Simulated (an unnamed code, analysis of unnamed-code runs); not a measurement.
**Charge state +1 of V_S (F centre) in MgS (Fm-3m)**

Aim: the structure, spin and electronic states of V_S (F centre) in MgS (Fm-3m) with charge +1. The model is a cell of 54 host atoms with 1 S taken out.

Calculated with the unnamed code; plane-wave PAW DFT, PBEsol; relaxation and single points of a defect supercell at fixed charge in a uniform background.

## Step 1: The structure

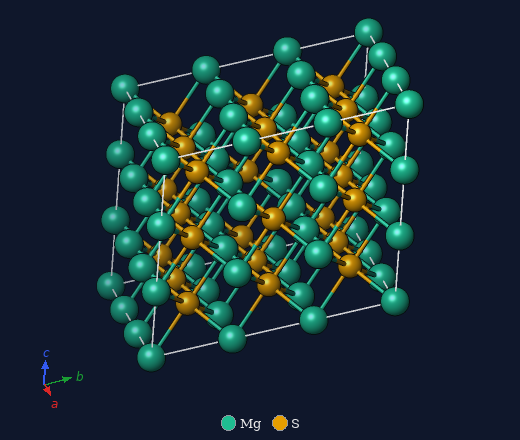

The cell as given, slightly off an axis (magnesium teal, sulfur orange). Bonds to atoms that aren't drawn are left out. Some periodic images of atoms are drawn too.

The cell holds 53 atoms: 27 Mg and 26 S. Its edges and angles: a = 10.993 Å, b = 10.993 Å, c = 10.993 Å, α = 60.0°, β = 60.0°, γ = 60.0°. It derives from MgS (space group Fm-3m). Nearest the centre at fractional (0.500, 0.500, 0.500): Mg50 at 2.59 Å, Mg34 at 2.59 Å, Mg46 at 2.59 Å, Mg28 at 2.59 Å, Mg44 at 2.59 Å, Mg32 at 2.59 Å, S16 at 3.66 Å, S24 at 3.66 Å. The cell carries charge +1.

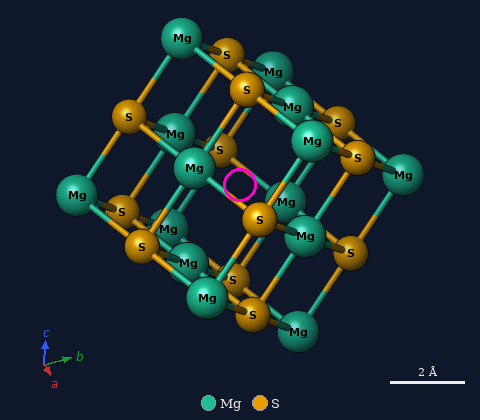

The atoms within 5 Å of the centre. A ring marks the centre wherever it is empty.

Structure file:

```xyz
53
Lattice="0.0000 7.7730 7.7730 7.7730 0.0000 7.7730 7.7730 7.7730 0.0000" Properties=species:S:1:pos:R:3 pbc="T T T"
Mg    0.0000    0.0000    0.0000
S     2.5910    2.5910    2.5910
Mg    2.5910    2.5910    0.0000
S     5.1820    5.1820    2.5910
Mg    5.1820    5.1820    0.0000
S     7.7730    7.7730    2.5910
Mg    2.5910    0.0000    2.5910
S     5.1820    2.5910    5.1820
Mg    5.1820    2.5910    2.5910
S     7.7730    5.1820    5.1820
Mg    7.7730    5.1820    2.5910
S    10.3640    7.7730    5.1820
Mg    5.1820    0.0000    5.1820
S     7.7730    2.5910    7.7730
Mg    7.7730    2.5910    5.1820
S    10.3640    5.1820    7.7730
Mg   10.3640    5.1820    5.1820
S    12.9550    7.7730    7.7730
Mg    0.0000    2.5910    2.5910
S     2.5910    5.1820    5.1820
Mg    2.5910    5.1820    2.5910
S     5.1820    7.7730    5.1820
Mg    5.1820    7.7730    2.5910
S     7.7730   10.3640    5.1820
Mg    2.5910    2.5910    5.1820
S     5.1820    5.1820    7.7730
Mg    5.1820    5.1820    5.1820
Mg    7.7730    7.7730    5.1820
S    10.3640   10.3640    7.7730
Mg    5.1820    2.5910    7.7730
S     7.7730    5.1820   10.3640
Mg    7.7730    5.1820    7.7730
S    10.3640    7.7730   10.3640
Mg   10.3640    7.7730    7.7730
S    12.9550   10.3640   10.3640
Mg    0.0000    5.1820    5.1820
S     2.5910    7.7730    7.7730
Mg    2.5910    7.7730    5.1820
S     5.1820   10.3640    7.7730
Mg    5.1820   10.3640    5.1820
S     7.7730   12.9550    7.7730
Mg    2.5910    5.1820    7.7730
S     5.1820    7.7730   10.3640
Mg    5.1820    7.7730    7.7730
S     7.7730   10.3640   10.3640
Mg    7.7730   10.3640    7.7730
S    10.3640   12.9550   10.3640
Mg    5.1820    5.1820   10.3640
S     7.7730    7.7730   12.9550
Mg    7.7730    7.7730   10.3640
S    10.3640   10.3640   12.9550
Mg   10.3640   10.3640   10.3640
S    12.9550   12.9550   12.9550
```

The host's dielectric constants go in as inputs: 5.53 for the electrons alone, 14.81 with the ions, from a response run on this crystal (DFPT, PBEsol) at that run's own cell.

The cell's shortest repeat is 11.0 Å.

The total moment is held at 1 μB.

## Step 2: Relaxing the atoms, PBEsol

Each atom starts 0.05 Å or so off its site in a random direction: a symmetric start keeps its symmetry, and would miss off-centre moves and Jahn–Teller distortions. Forces are taken at the zone centre alone. The cell holds 1 electron fewer than the neutral one, with a uniform background that keeps it neutral on the whole. The electron count is odd, so at least one spin is unpaired; this run locks the moment at 1 μB.

The input, qp1_M1.relax_smeared/input.yaml:

```yaml
crystal:
  lattice:
    - [0.0, 2.5909902, 2.5909902]
    - [2.5909902, 0.0, 2.5909902]
    - [2.5909902, 2.5909902, 0.0]
  atoms:
    - { symbol: Mg, position: [0.0, 0.0, 0.0] }
    - { symbol: S, position: [0.5, 0.5, 0.5] }
  supercell: [3, 3, 3]
  defects: [{ vacancy: 27 }]
total_charge: 1
basis:
  ecutwfc: 420
  xc_grid: 2
hamiltonian:
  xc: pbesol
kpoints:
  mp_grid: { grid: [1, 1, 1] }
magnetization:
  spin_polarized: true
  initial_magnetization: 1
  spin_locking: { lock_magnetization: hard }
scf:
  occupations: { method: fermi_dirac, width: 0.01 }
  max_iter: 100
output:
  forces: true
  charged_corrections: { epsilon: 5.53, static_epsilon: 14.81 }
relax:
  f_tol: 0.01
  max_steps: 80
  random_displacement: { amplitude: 0.05, seed: 7 }
checkpoint:
  write: "../qp1_M1.relax_smeared.run"
  compress: false
  write_wavefunctions: true
  write_every: 100000
```

Launch:

```
$ dft run input.yaml --threads 4 --pin off --max-ram 7536MiB --backend cpu --events-out ev --progress --plain --runs-dir out
```

Numbers of over 12 decimals in the logs are rounded to 6 here.

Output:

```text
[... repeated set-up lines and file paths are left out, and long positions are rounded to six places ...]
Engine: dft, aarch64-unknown-linux-gnu
Pseudopotentials: kind: paw
Pseudopotential: Mg, paw, valence charge 10, recommended cutoff 420 eV (normal), Mg.paw
Pseudopotential: S, paw, valence charge 6, recommended cutoff 420 eV (normal), S.paw
Functional definition: PBEsol
  exchange = pbesol_x
  correlation = pbesol_c
Crystal: 53 atoms, lattice volume = 939.271 Å³
Basis set: ecut = 420 eV, 18197 PW (Γ), exchange–correlation on 150×150×150 points (8 copies of the dense FFT grid, shifted against one another)
Bands: 266, of which v1, the nominal top of the filled ones, is band 213 counted from 1 (212 counted from 0)
Symmetry: 1 space group operations
k-points: 1
Non-local potential: Mg, projectors of the file, l = 0: 3, l = 1: 2, l = 2: 1
Non-local potential: S, projectors of the file, l = 0: 2, l = 1: 2, l = 2: 2
PAW form: soft (Blöchl's): semilocal exchange-correlation on the pseudo side does not see the compensation charge
PAW frozen core: Mg, regenerated for the run's functional, and the local potential with it (the file was generated under x = pbe(κ = 0.804, μ = 0.219515), c = pbe(β = 0.066725))
PAW frozen core: S, regenerated for the run's functional, and the local potential with it (the file was generated under x = pbe(κ = 0.804, μ = 0.219515), c = pbe(β = 0.066725))
PAW one-centre angular grid: Mg, 110 points (default); XC on 64 Gauss nodes
PAW one-centre angular grid: S, 110 points (default); XC on 64 Gauss nodes
Initial density: superposition of atomic densities (chi_scale 0.1, normalization cell, long waves kept (reshape's long-wave potential 0.16 eV rms))
Starting moments: Σ|m| = 1 μB on 53 of 53 sites
Initial wavefunctions: pseudopotential atomic-orbital guess
Functional: x = pbesol(κ = 0.804, μ = 0.123457), c = pbesol(β = 0.046)
iter 1 solved again at ethr=2.28e-3 eV; its pass at ethr=3.10e-3 eV (dr2=9.68e0 eV) is discarded
SCF iter   1: F=—  HF=-74711.709707 eV  |F-HF|=—  |Δ(HF+E_count)|=         —  Δρ=2.06e-2 (↑1.80e-2 ↓2.06e-2)  dr2=9.65e0  dr2_m=4.51e-2  M=1.000 μB ∫|m|=1.018 μB  β_m=0.30  ethr=2.28e-3  ⟨swp⟩=15.0  Hψ=5064  notcnv=0
preconditioner: auto → Resta (q_TF=auto, 2.391 Å⁻¹)  ε∞=4.1  [insulator: Δε(μ)=1.026 eV  Ē_g=9.894 eV  σ=0.010 eV  W_gap=1.00  n_scr=180 (ndim 8)  ℏωp=17.5 eV  f_vac=0.000  D(μ)=0.00/eV (n_scr^D=0)  ε∞_Penn≈4.1]
spin=Collinear: Resta preconditioning applied to the charge; magnetization (m = ρ↑ − ρ↓) channel mixes plain (no charge-response kernel on spin).
SCF iter   2: F=—  HF=-74710.618559 eV  |F-HF|=—  |Δ(HF+E_count)|=    1.09e0  Δρ=1.45e-2 (↑1.26e-2 ↓1.45e-2)  dr2=4.83e0  dr2_m=2.45e-2  M=1.000 μB ∫|m|=1.024 μB  β_m=0.63  ethr=2.27e-3  ⟨swp⟩=2.0  Hψ=627  notcnv=0  defer=48
SCF iter   3: F=—  HF=-74710.401673 eV  |F-HF|=—  |Δ(HF+E_count)|=   2.17e-1  Δρ=1.87e-3 (↑1.78e-3 ↓1.87e-3)  dr2=1.04e-1  dr2_m=3.76e-4  M=1.000 μB ∫|m|=1.064 μB  β_m=0.75  ethr=1.14e-3  ⟨swp⟩=3.5  Hψ=859  notcnv=0  defer=86
SCF iter   4: F=—  HF=-74710.447224 eV  |F-HF|=—  |Δ(HF+E_count)|=   4.56e-2  Δρ=3.36e-4 (↑3.16e-4 ↓3.36e-4)  dr2=2.53e-3  dr2_m=1.83e-5  M=1.000 μB ∫|m|=1.069 μB  β_m=0.88  ethr=2.45e-5  ⟨swp⟩=2.5  Hψ=698  notcnv=0  defer=95
SCF iter   5: F=—  HF=-74710.448661 eV  |F-HF|=—  |Δ(HF+E_count)|=   1.44e-3  Δρ=5.62e-5 (↑5.41e-5 ↓5.62e-5)  dr2=1.51e-4  dr2_m=1.41e-7  M=1.000 μB ∫|m|=1.069 μB  β_m=0.90  ethr=5.96e-7  ⟨swp⟩=2.0  Hψ=658  notcnv=0  defer=95
SCF iter   6: F=—  HF=-74710.448559 eV  |F-HF|=—  |Δ(HF+E_count)|=   1.02e-4  Δρ=1.56e-5 (↑1.51e-5 ↓1.56e-5)  dr2=1.10e-5  dr2_m=8.79e-9  M=1.000 μB ∫|m|=1.069 μB  β_m=0.94  ethr=3.55e-8  ⟨swp⟩=3.0  Hψ=1002  notcnv=0  defer=95
SCF iter   7: F=-74710.448562 eV  HF=-74710.448562 eV  |F-HF|=9.27e-8  |Δ(HF+E_count)|=   2.36e-6  Δρ=3.60e-6 (↑3.23e-6 ↓3.60e-6)  dr2=7.53e-7  dr2_m=1.82e-9  M=1.000 μB ∫|m|=1.069 μB  ethr=5.88e-10  ⟨swp⟩=3.5  Hψ=1391  notcnv=0
SCF 1 converged in 7 iterations: F = -74710.448562 eV  dr2 = 7.53e-7
  greatest PAW one-centre occupation: 1.000 electrons in one spin orbital (limit 2), on the Mg atom at site 2 (counted from 0), in its partial waves of l = 0
relax step   1: F+E_penalty+E_count = -74710.44856158 eV  Δ(F+E_penalty+E_count) = +0.000e0 eV  max|allowed force component| = 8.304e-1 eV/Å  Δτ_max = 0.0000 Å  (7 SCF iters, dr2 threshold 2.50e-6 eV, accepted)
[... the SCF cycles and remarks between the steps are left out from here to the last step ...]
relax step   2: F+E_penalty+E_count = -74711.00257511 eV  Δ(F+E_penalty+E_count) = -5.540e-1 eV  max|allowed force component| = 3.015e-1 eV/Å  Δτ_max = 0.1949 Å  (5 SCF iters, dr2 threshold 4.31e-5 eV, accepted)
relax step   3: F+E_penalty+E_count = -74711.13697996 eV  Δ(F+E_penalty+E_count) = -1.344e-1 eV  max|allowed force component| = 7.184e-3 eV/Å  Δτ_max = 0.0575 Å  (6 SCF iters, dr2 threshold 5.68e-6 eV, accepted)
iter 1 solved again at ethr=7.92e-11 eV; its pass at ethr=3.10e-3 eV (dr2=3.37e-7 eV) is discarded
SCF iter   1: F=—  HF=-74711.136980 eV  |F-HF|=—  |Δ(HF+E_count)|=         —  Δρ=2.17e-6 (↑2.02e-6 ↓2.17e-6)  dr2=3.36e-7  dr2_m=7.75e-10  M=1.000 μB ∫|m|=1.076 μB  β_m=0.30  ethr=7.92e-11  ⟨swp⟩=1.0  Hψ=1476  notcnv=0  defer=92
SCF iter   2: F=—  HF=-74711.136980 eV  |F-HF|=—  |Δ(HF+E_count)|=   3.07e-8  Δρ=1.63e-6 (↑1.50e-6 ↓1.63e-6)  dr2=1.93e-7  dr2_m=5.06e-10  M=1.000 μB ∫|m|=1.076 μB  β_m=0.65  ethr=7.91e-11  ⟨swp⟩=1.5  Hψ=441  notcnv=0  defer=92
SCF iter   3: F=-74711.136980 eV  HF=-74711.136980 eV  |F-HF|=6.00e-9  |Δ(HF+E_count)|=   3.76e-8  Δρ=3.32e-7 (↑2.97e-7 ↓3.32e-7)  dr2=1.15e-8  dr2_m=2.89e-11  M=1.000 μB ∫|m|=1.076 μB  ethr=2.35e-11  ⟨swp⟩=2.0  Hψ=1431  notcnv=0
SCF 4 converged in 3 iterations: F = -74711.136980 eV  dr2 = 1.15e-8
relax step   4: F+E_penalty+E_count = -74711.13698005 eV  Δ(F+E_penalty+E_count) = -9.357e-8 eV  max|allowed force component| = 7.218e-3 eV/Å  Δτ_max = 0.0000 Å  (3 SCF iters, accepted)
NSCF: frozen V_eff on 1 k-points
the band table was solved once a step of the walk had ended and its energy, with any forces and stress, was formed, with the checks that follow a solve (2161 applications of the Hamiltonian). They found nothing against the state; [...]
SCF converged after 3 iterations
Magnetization: 1.0000 μB (213.0000 up, 212.0000 down)
Absolute magnetization: 1.0762 μB (∫|ρ↑−ρ↓|, with the PAW one-centre terms)
Spin contamination: 0.0033 ħ² per cell (⟨S²⟩ above its minimum at these occupations)
Per-site moments (μB) at R_I (Å): [(-2.4889081245617017e-5, 1.058537), (0.000531236, 1.067142), (0.00309516, 1.066951), [... 50 left out ...]
Free energy (F): -74711.136980 eV
Harris-Foulkes:  -74711.136980 eV  (|F-HF|=6.00e-9)
Internal energy: -74711.136980 eV  (E = F + TS)
E sigma→0 (E₀):  -74711.136980 eV
Fermi energy:    7.782634 (↑ 8.700833, ↓ 7.281091) eV
--- Per-component energies (eV) ---
  E_band       = -8958.393617
  E_kinetic    = 4902.404527
  E_local      = -45376.914183  (includes V_loc(G=0)·N_el)
  E_nonlocal   = 3321.230782
  E_hartree    = 16194.873715
  E_xc         = -3311.098284
  E_vxc        = -3325.894723  (∫ρ·V_xc dr)
  E_paw        = -22791.060006  (= ΣΔE_a)
  E_vpaw       = -868.964723  (= ΣTr[D̂ρ^β])
  E_aug_tail   = -0.000056  (compensation charges beyond the density's cutoff)
  E_ewald      = -27653.773437
  E_core_change = 3.199963  (= ΣΔE_core)
  E_smearing   = -0.000000  (= −TS)
  E_closure    = -0.000000  (closes the sum)
  E_deformation_potential = 13.415864  (in the stress; not in F)
  Σ components = -74711.136980   (vs F -74711.136980, Δ=0.00e0)
--- Forces (eV/Å), atoms counted from 1 ---
  atom   1  Mg     0.00091093     0.00063486     0.00126319
  atom   2  S      0.00046345    -0.00093848     0.00131299
  [... 25 atoms left out ...]
  atom  28  Mg    -0.00079045    -0.00141415    -0.00721740
  atom  29  S      0.00119174     0.00607237     0.00353091
  [... 2 atoms left out ...]
  atom  32  Mg    -0.00251637    -0.00610616    -0.00010910
  atom  33  S      0.00265971    -0.00008749    -0.00041214
  atom  34  Mg     0.00690406    -0.00105169    -0.00057249
  [... 4 atoms left out ...]
  atom  39  S     -0.00341368    -0.00177429     0.00240909
  [... 4 atoms left out ...]
  atom  44  Mg    -0.00596832     0.00021054    -0.00186105
  atom  45  S      0.00169047     0.00202640     0.00506651
  atom  46  Mg    -0.00034611     0.00530798    -0.00344745
  [... 3 atoms left out ...]
  atom  50  Mg     0.00018189     0.00054531     0.00485553
  [... 3 atoms left out ...]
  max |Σ_I F_I| component: 1.55e-5 eV/Å
--- Charged-cell corrections in eV (Makov–Payne, q = +1.000 e, ε = 14.810) ---
  F (periodic)     = -74711.136980  (uncorrected; the corrections below are reported, never added to it)
  E_corr1          = +0.143376  (monopole, q²α_M/2εL)
  F Makov-Payne    = -74710.993604  (F + E_corr1; no measured alignment; for a localised charge, not one spread in a band: unchecked)
  no potential alignment in this run, which stands beside a crystal: run the host's input off dft write-host-input, and read the two finished runs by dft place-levels (neither reads a slab, a wire or a sheet, whose cell leaves a vacuum)
--- Band table (eV) ---
  k-point 0 ↑: bands = ["-68.1420", "-68.1412", "-68.1408", "-68.1406", [... 258 left out ...] "13.6550", "13.7822", "13.7833", "13.9292"]
  k-point 0 ↓: bands = ["-68.1352", "-68.1344", "-68.1340", "-68.1338", [... 258 left out ...] "13.6728", "13.8233", "13.8244", "13.9324"]
--- Relaxed structure (4 steps of the walk, 4 accepted, 0 SCFs on fresh bases) ---
  F+E_penalty+E_count = -74711.13698005 eV   max|allowed force component| = 7.218e-3 eV/Å
  atoms:
    - { symbol: Mg, position: [-0.000788, 0.000513, 2.459495876117263e-5] }
    - { symbol: S, position: [0.165666, 0.166903, 0.166685] }
    [... 25 atoms left out ...]
    - { symbol: Mg, position: [0.325372, 0.326669, 0.673915] }
    - { symbol: S, position: [0.499023, 0.500523, 0.829807] }
    [... 2 atoms left out ...]
    - { symbol: Mg, position: [0.325306, 0.674399, 0.326222] }
    - { symbol: S, position: [0.499307, 0.830302, 0.500023] }
    - { symbol: Mg, position: [0.325362, 0.674333, 0.673921] }
    [... 4 atoms left out ...]
    - { symbol: S, position: [0.828993, 0.170575, 0.500246] }
    [... 4 atoms left out ...]
    - { symbol: Mg, position: [0.673092, 0.326639, 0.326213] }
    - { symbol: S, position: [0.828872, 0.500456, 0.500101] }
    - { symbol: Mg, position: [0.673067, 0.326668, 0.673919] }
    [... 3 atoms left out ...]
    - { symbol: Mg, position: [0.673101, 0.674396, 0.326160] }
    [... 3 atoms left out ...]
```

The job ended after 32 s (4 threads of Arm Neoverse V2, shared host; peak memory 1.7 GiB; 2.1 min of CPU time).

The steps of the relaxation:

| step | energy less that of the first step (eV) | largest force component (eV/Å) |
| --- | --- | --- |
| 1 | 0.0000 | 0.8304 |
| 2 | -0.5540 | 0.3015 |
| 3 | -0.6884 | 0.0072 |
| 4 | -0.6884 | 0.0072 |

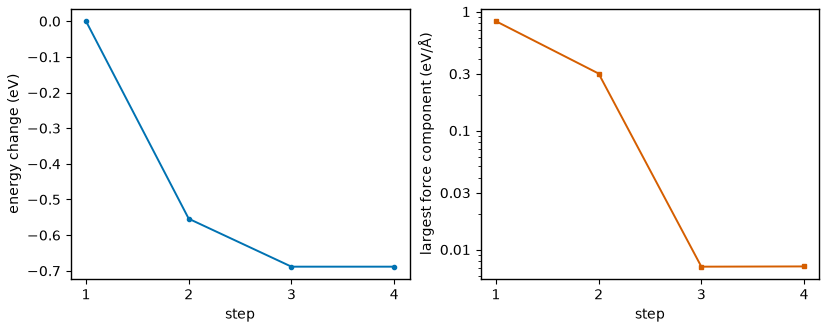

Energy and largest force along the relaxation.

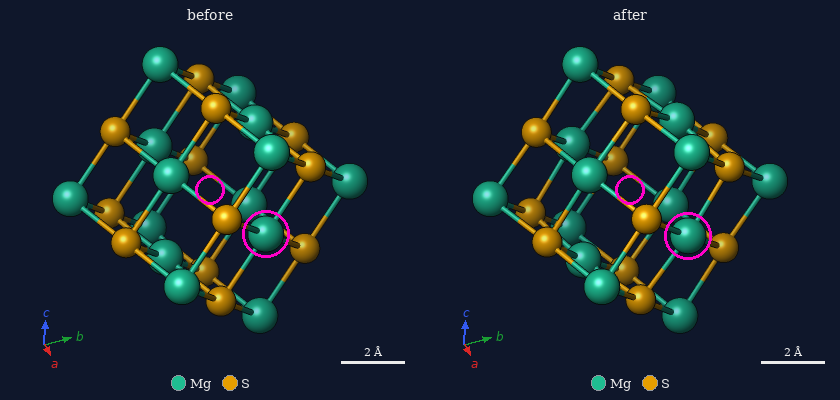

Before and after: the atoms that start within 5 Å of the centre. Mg50, which moves most, is ringed if it is among them. A ring with no atom in it marks the empty centre.

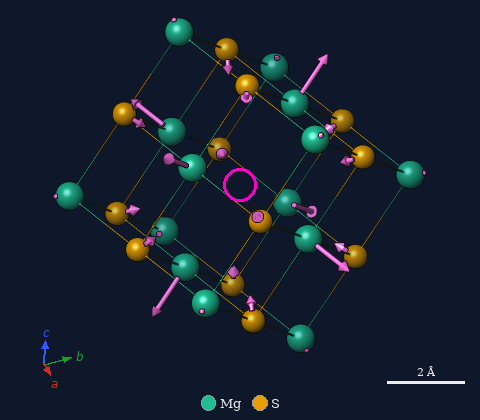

Displacements in the relaxation from the typed sites near the centre, exaggerated, the mean shift taken out; the longest in the cell stands for 0.11 Å. A ring marks the centre wherever it is empty.

The atoms that moved most (Å, from the sites as typed, ahead of the random displacement, the mean shift of all atoms taken out):

| atom | dx | dy | dz | length |
| --- | --- | --- | --- | --- |
| Mg50 | 0.000 | 0.000 | 0.112 | 0.112 |
| Mg32 | 0.000 | -0.112 | 0.000 | 0.112 |
| Mg44 | -0.112 | 0.000 | 0.000 | 0.112 |
| Mg46 | 0.000 | 0.112 | 0.000 | 0.112 |
| Mg34 | 0.111 | 0.000 | 0.000 | 0.111 |
| Mg28 | 0.000 | 0.000 | -0.111 | 0.111 |
| S16 | -0.029 | 0.029 | 0.000 | 0.041 |
| S29 | -0.028 | -0.029 | -0.001 | 0.041 |

The largest force component ends at 0.0072 eV/Å, within the tolerance of 0.01 eV/Å. The energy fell by 0.69 eV, counted from the randomly displaced start.

Neighbours of the ideal centre at the end:

| atom | distance (Å) |
| --- | --- |
| Mg46 | 2.697 |
| Mg44 | 2.698 |
| Mg50 | 2.701 |
| Mg28 | 2.705 |
| Mg34 | 2.707 |
| Mg32 | 2.709 |
| S45 | 3.618 |
| S39 | 3.619 |
| S43 | 3.619 |
| S29 | 3.623 |
| S22 | 3.623 |
| S24 | 3.623 |
| S26 | 3.626 |
| S33 | 3.627 |
| S31 | 3.627 |
| S16 | 3.630 |

(Continued in part 2 of 2.)

[Logs are printed without paths, hosts, clocks, repeated set-up lines and the standing remarks that a program may print on its own settings, such as how far it seeks lower states.]

[Hosts, paths, dates, database ids (printed as entryN), source tags and the programs' standing remarks are cut or masked in the printed files.]

[A defect's name tells the site on which it was built; relaxed atoms can leave that site.]

[For some hosts the program warned that the k-mesh of the response run may be too coarse for force constants and the static dielectric constant; such warnings are not shown here.]
